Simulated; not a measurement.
## SiH2IO (charge −1): single-point calculation

- system: SiH2IO, charge −1
- method: RKS r2SCAN-D4/def2-TZVPPD

The geometry comes from this level: PBE0-D4/def2-TZVPD.

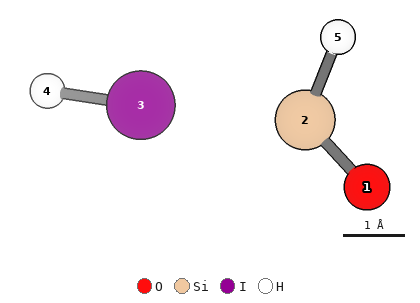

Figure 1. The structure as given in the input (ball-and-stick view, seen at a tilt; atoms are numbered from 1 in the order of the input).

### Results in brief

```json
{"quantity": "outcome", "value": "converged"}
{"quantity": "total energy", "value": "−18061.8449 eV"}
{"quantity": "mean-field energy", "value": "−18061.8184 eV"}
{"quantity": "dispersion energy", "value": "−0.0265 eV"}
{"quantity": "SCF solution under orbital rotations", "value": "stable"}
{"quantity": "hardware", "value": "2 threads of Arm Neoverse V2, 23 GiB of memory available, shared host"}
{"quantity": "wall time", "value": "4.2 s (CPU time 7.8 s)"}
{"quantity": "peak memory", "value": "0.22 GiB"}
```

### Input file
```yaml
crystal:
  periodic: [false, false, false]
  atoms:
    - {symbol: O, position_ang: [-0.120550, -0.930169, 1.725276]}
    - {symbol: Si, position_ang: [0.120652, 0.075827, 0.567690]}
    - {symbol: I, position_ang: [-1.562269, 1.871847, -1.272996]}
    - {symbol: H, position_ang: [-2.434391, 2.924049, -2.363877]}
    - {symbol: H, position_ang: [1.672340, 0.175556, 0.286518]}
basis:
  gaussian: {orbitals: "def2-TZVPPD.json"}
total_charge: -1
hamiltonian: {xc: r2scan, dispersion: d4}
```

Launched with:
```bash
dft run in.yaml --threads 2 --pin off --events-out ev --progress --plain --max-ram 4352MiB
```

### The program's output
```
Functional definition: r2SCAN
  name "r2SCAN"
  cite "Furness, Kaplan, Ning, Perdew & Sun, J. Phys. Chem. Lett. 11, 8208 (2020) doi:10.1021/acs.jpclett.0c02405"
  cite "Furness, Kaplan, Ning, Perdew & Sun, J. Phys. Chem. Lett. 11, 9248 (2020) doi:10.1021/acs.jpclett.0c03077"
  parent r2scan
  parameter k0 = 0.174
  parameter k1 = 0.065
  parameter a1 = 4.9479
  exchange = r2scan_x(k0 = k0, k1 = k1, a1 = a1)
  correlation = r2scan_c
1021 factors; their error is unknown
mean field evaluation 1: about -18058.8627 eV, gradient 3.7e1 eV
mean field evaluation 2: about -17988.2986 eV, gradient 1.6e2 eV
mean field evaluation 4: about -18060.9855 eV, gradient 1.8e1 eV
mean field evaluation 8: about -18061.8424 eV, gradient 9.3e-2 eV
mean field evaluation 16: about -18061.8183 eV, gradient 1.0e-4 eV
mean field -18061.81834396 eV, -663.7595814003 hartree, gradient 3.9e-5 eV, S^2 0.000000; 0 other end points of the search recorded, 0 dependent functions left out
reference -18061.81836849 eV, -663.7595823019 hartree; 25, 25 occupied and 156, 156 virtual orbitals, 1021 factors
Total energy: -18061.84486676 eV, -663.7605560951 hartree
```
